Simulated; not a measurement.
## Nudged elastic band, with input and output: CH4F2Si

- system: CH4F2Si
- method: RKS PBE0-D4/def2-SVP

Some settings of this run were made unusual or wrong on purpose. Figures and captions count atoms from 1; the log counts them from 0 in places.

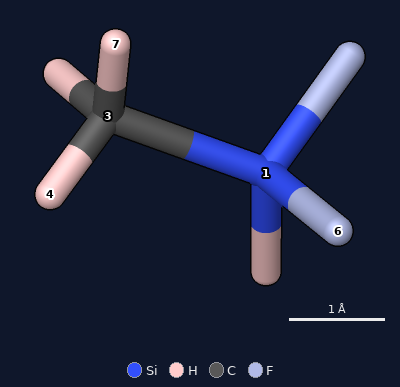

The structure as given in the input (stick view, seen at a tilt; atoms are numbered from 1 in the order of the input).

Input
```yaml
crystal:
  periodic: [false, false, false]
  atoms:
    - {symbol: Si, position_ang: [-0.422714, -0.074637, 0.736087]}
    - {symbol: H, position_ang: [0.120523, -1.034056, 1.719048]}
    - {symbol: C, position_ang: [0.528122, 0.046379, -0.834298]}
    - {symbol: H, position_ang: [0.559089, -0.921999, -1.339645]}
    - {symbol: F, position_ang: [-0.485759, 1.350935, 1.439236]}
    - {symbol: F, position_ang: [-1.923646, -0.501051, 0.426354]}
    - {symbol: H, position_ang: [0.068804, 0.772184, -1.509558]}
    - {symbol: H, position_ang: [1.555481, 0.362245, -0.637123]}
basis:
  gaussian: {orbitals: def2-SVP}
hamiltonian: {xc: pbe0, dispersion: d4}
neb:
  images: 5
  climbing: true
  max_iterations: 30
  initial_path: idpp
  f_tol: 2.0
  final_atoms:
    - {symbol: Si, position_ang: [-0.452478, 0.540044, 0.199024]}
    - {symbol: H, position_ang: [0.142362, -1.951898, 1.555317]}
    - {symbol: C, position_ang: [0.362594, 0.766079, -1.244317]}
    - {symbol: H, position_ang: [0.528795, -1.906175, 0.914553]}
    - {symbol: F, position_ang: [0.022466, 0.992896, 1.629887]}
    - {symbol: F, position_ang: [-1.864970, -0.128473, 0.388715]}
    - {symbol: H, position_ang: [-0.064630, 0.430813, -2.179078]}
    - {symbol: H, position_ang: [1.325760, 1.256712, -1.264001]}
```

Command:
```bash
dft run in.yaml --threads 2 --pin off --events-out ev --progress --plain --max-ram 4352MiB
```

The program's output
```
Functional definition: PBE0
  name "PBE0"
  cite "Adamo & Barone, J. Chem. Phys. 110, 6158 (1999) doi:10.1063/1.478522"
  cite "Perdew, Burke & Ernzerhof, Phys. Rev. Lett. 77, 3865 (1996) doi:10.1103/PhysRevLett.77.3865"
  parent pbe
  parameter a = 0.25
  parameter kappa = 0.804
  parameter beta = 0.06672455060314922
  exchange = (1 - a)*pbe_x(kappa = kappa, mu = beta*pi^2/3) + a*exact_x
  correlation = pbe_c(beta = beta)
823 factors; integrals over basis functions are off by at most 3.3e-4 eV
mean field evaluation 1: about -14394.4981 eV, gradient 5.2e1 eV
mean field evaluation 2: about -14392.6766 eV, gradient 6.1e1 eV
mean field evaluation 4: about -14399.7327 eV, gradient 1.6e0 eV
mean field evaluation 8: about -14399.7457 eV, gradient 2.1e-2 eV
mean field -14399.74567169 eV, -529.1808929366 hartree, gradient 7.8e-5 eV, S^2 0.000000; 0 other end points of the search recorded, 0 dependent functions left out
the calculation of the forces begins
reference -14399.74569488 eV, -529.1808937888 hartree; 21, 21 occupied and 59, 59 virtual orbitals, 823 factors
822 factors; integrals over basis functions are off by at most 5.6e-4 eV
mean field evaluation 16: about -14378.1229 eV, gradient 7.8e1 eV
mean field -14396.45584555 eV, -529.0599940556 hartree, gradient 5.6e-5 eV, S^2 0.000000; 0 other end points of the search recorded, 0 dependent functions left out
[... from here on the field's lines of each further geometry are left out, up to the last ...]
NEB iter   1: max|band force component| = 4.332e0 eV/Å  barrier→ = 6.8673 eV  barrier← = 3.5821 eV  Δτ_max = 0.2000 Å  (177 SCF iters)
NEB iter   2: max|band force component| = 3.170e0 eV/Å  barrier→ = 5.3908 eV  barrier← = 2.1056 eV  Δτ_max = 0.2000 Å  (143 SCF iters)
NEB iter   3: max|band force component| = 7.958e0 eV/Å  barrier→ = 4.2439 eV  barrier← = 0.9587 eV  Δτ_max = 0.1019 Å  (141 SCF iters)
the calculation of the forces begins
reference -14396.40175116 eV, -529.0580061235 hartree; 21, 21 occupied and 59, 59 virtual orbitals, 825 factors
825 factors; integrals over basis functions are off by at most 5.6e-4 eV
mean field -14395.91244037 eV, -529.0400242838 hartree, gradient 9.9e-6 eV, S^2 0.000000; 1 other end points of the search recorded, 0 dependent functions left out
the calculation of the forces begins
reference -14395.91246303 eV, -529.0400251165 hartree; 21, 21 occupied and 59, 59 virtual orbitals, 825 factors
NEB iter   4: max|band force component| = 1.721e0 eV/Å  barrier→ = 3.8220 eV  barrier← = 0.5368 eV  CI = image 4  Δτ_max = 0.0000 Å  (262 SCF iters)
```

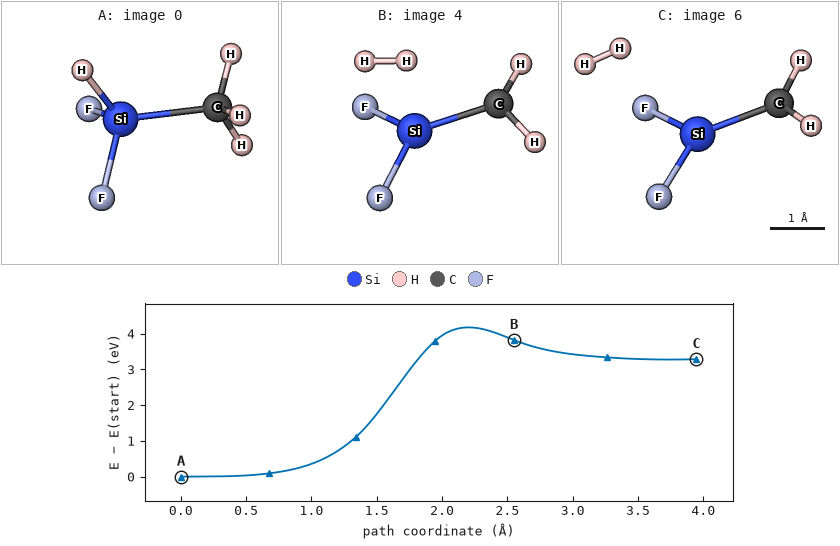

Images of the last band (counted from 0; ball-and-stick, seen at a tilt) above the energy along the path; the line is a cubic interpolation that uses the forces. The highest image is number 4, 3.822 eV above the start and 0.537 eV above the end (the climbing image); the end lies 3.285 eV above the start. The path is 3.95 Å long. The band converged in 4 iterations. The end points carry forces over 0.1 eV/Å, so they aren't fully relaxed minima and the barriers are approximate.

```
Total energy: -14396.02751611 eV, -529.0442532393 hartree
Atom 0 at    -0.484713     0.267150     0.397925 Å, force     0.183047     1.116408    -1.061061 eV/Å
Atom 1 at     0.294743    -1.530793     0.973914 Å, force     0.160243    -0.607259    -0.272742 eV/Å
Atom 2 at     0.478416     0.508342    -0.965920 Å, force    -0.153986     0.451180    -0.239414 eV/Å
Atom 3 at     0.531562    -1.456532     0.189324 Å, force    -0.374298     0.241018     1.179681 eV/Å
Atom 4 at    -0.217824     0.883880     1.850232 Å, force     0.055303    -0.690890     0.281807 eV/Å
Atom 5 at    -1.970954    -0.308978     0.343513 Å, force    -0.025011    -0.366342     0.317564 eV/Å
Atom 6 at    -0.031957     0.551524    -1.930728 Å, force     0.102751    -0.101662    -0.130303 eV/Å
Atom 7 at     1.400627     1.085408    -0.858158 Å, force     0.051951    -0.042453    -0.075531 eV/Å
Dipole moment:     0.064266    -0.217475     0.104574 e Å
```

The last band as extended XYZ (Å, eV, eV/Å)
```
8
Properties=species:S:1:pos:R:3:forces:R:3 image=0 energy=-14399.84953
Si   -0.4227   -0.0746    0.7361    0.8427  -0.5641  -0.1623
H     0.1205   -1.0341    1.7190    0.0632  -0.0859   0.0675
C     0.5281    0.0464   -0.8343   -0.0734  -0.0244   0.1489
H     0.5591   -0.9220   -1.3396    0.0125  -0.2449  -0.1397
F    -0.4858    1.3509    1.4392   -0.0402   0.9104   0.4321
F    -1.9236   -0.5011    0.4264   -0.9517  -0.2629  -0.2101
H     0.0688    0.7722   -1.5096   -0.1199   0.1891  -0.1758
H     1.5555    0.3622   -0.6371    0.2667   0.0827   0.0395
8
Properties=species:S:1:pos:R:3:forces:R:3 image=1 energy=-14399.75825
Si   -0.4450   -0.0568    0.7172    0.5161  -0.0176  -0.0756
H     0.0708   -1.1814    1.5370   -0.1620  -0.0125   0.0556
C     0.5426    0.1062   -0.8250   -0.2564  -0.7370   0.0269
H     0.6945   -0.9889   -1.0123    0.3500   0.6436  -0.3917
F    -0.3930    1.2569    1.6344   -0.1072   0.4229   0.2843
F    -1.9772   -0.3215    0.3215   -0.4172  -0.1092   0.0187
H     0.0153    0.5504   -1.6775   -0.1601  -0.0206  -0.0132
H     1.4919    0.6351   -0.6952    0.2367  -0.1695   0.0950
8
Properties=species:S:1:pos:R:3:forces:R:3 image=2 energy=-14398.73570
Si   -0.4586   -0.0395    0.6686    0.2047   0.5115   0.2516
H     0.0963   -1.2725    1.2684   -0.4141  -0.1468   0.3967
C     0.5467    0.1808   -0.8430   -0.2362  -1.9142   0.4272
H     0.6800   -1.0661   -0.5844    0.8790   3.0933  -2.1735
F    -0.3262    1.0887    1.8089   -0.1869   0.2909   0.1105
F    -2.0052   -0.2032    0.2640   -0.2993  -0.1194   0.1295
H     0.0453    0.4428   -1.8055   -0.0036  -0.6754   0.5519
H     1.4216    0.8691   -0.7769    0.0564  -1.0399   0.3061
8
Properties=species:S:1:pos:R:3:forces:R:3 image=3 energy=-14396.04767
Si   -0.4374    0.0199    0.5590    0.6625  -0.9876   0.5711
H     0.1513   -1.3811    1.1108   -0.6921   0.7100   0.0358
C     0.5105    0.3840   -0.9075   -0.1568  -1.2642   0.3419
H     0.6035   -1.2862   -0.1797    0.3833   2.4866  -1.6649
F    -0.2669    0.9701    1.8418   -0.1117   0.2589   0.1994
F    -1.9907   -0.2504    0.2837   -0.2891  -0.0848  -0.0242
H     0.0091    0.5333   -1.8900    0.1981  -0.4155   0.4823
H     1.4205    1.0105   -0.8179    0.0058  -0.7033   0.0585
8
Properties=species:S:1:pos:R:3:forces:R:3 image=4 energy=-14396.02749
Si   -0.4847    0.2671    0.3979    0.1830   1.1164  -1.0611
H     0.2947   -1.5308    0.9739    0.1602  -0.6073  -0.2727
C     0.4784    0.5083   -0.9659   -0.1540   0.4512  -0.2394
H     0.5316   -1.4565    0.1893   -0.3743   0.2410   1.1797
F    -0.2178    0.8839    1.8502    0.0553  -0.6909   0.2818
F    -1.9710   -0.3090    0.3435   -0.0250  -0.3663   0.3176
H    -0.0320    0.5515   -1.9307    0.1028  -0.1017  -0.1303
H     1.4006    1.0854   -0.8582    0.0520  -0.0425  -0.0755
8
Properties=species:S:1:pos:R:3:forces:R:3 image=5 energy=-14396.51307
Si   -0.5779    0.5375    0.3135    0.3664  -0.0270  -0.3092
H     0.3524   -1.8183    1.1398    0.3162  -0.2160  -0.7379
C     0.3872    0.7350   -1.0435   -0.0365   0.1367  -0.2740
H     0.6192   -1.8470    0.3960   -0.3311   0.0911   0.9226
F    -0.1626    0.9107    1.8092   -0.0561  -0.0639   0.2409
F    -1.9669   -0.2443    0.3810   -0.2364   0.0168   0.1003
H    -0.0242    0.5217   -2.0371    0.1497   0.0199   0.1253
H     1.3728    1.2047   -0.9589   -0.1722   0.0425  -0.0681
8
Properties=species:S:1:pos:R:3:forces:R:3 image=6 energy=-14396.56428
Si   -0.4914    0.4859    0.2418    0.5601   0.2769  -0.9926
H     0.2919   -2.0598    1.3862   -0.2482  -0.0652   0.3965
C     0.3014    0.8932   -1.1739   -0.0919  -0.0617   0.1792
H     0.6724   -1.9313    0.7532    0.2547   0.0678  -0.4073
F    -0.0488    0.8510    1.7077    0.3046   0.2499   1.0436
F    -1.8492   -0.3004    0.3685   -0.9595  -0.5580   0.1026
H    -0.1013    0.6068   -2.1354   -0.1386  -0.1011  -0.3313
H     1.2250    1.4547   -1.1481    0.3187   0.1914   0.0094
```

What the run reported

```tsv
quantity	value
outcome	converged
highest image above the start	3.822 eV
highest image above the end	0.537 eV
dipole moment (one image of the band)	1.20 D
hardware	2 threads of AMD EPYC, 15 GiB of memory available, shared host
wall time	19 s (CPU time 33 s)
peak memory	0.41 GiB
```

Diagnosis

A setting was made wrong on purpose: tolerance too loose. The program still converged; that alone doesn't make its numbers results for the intended system.
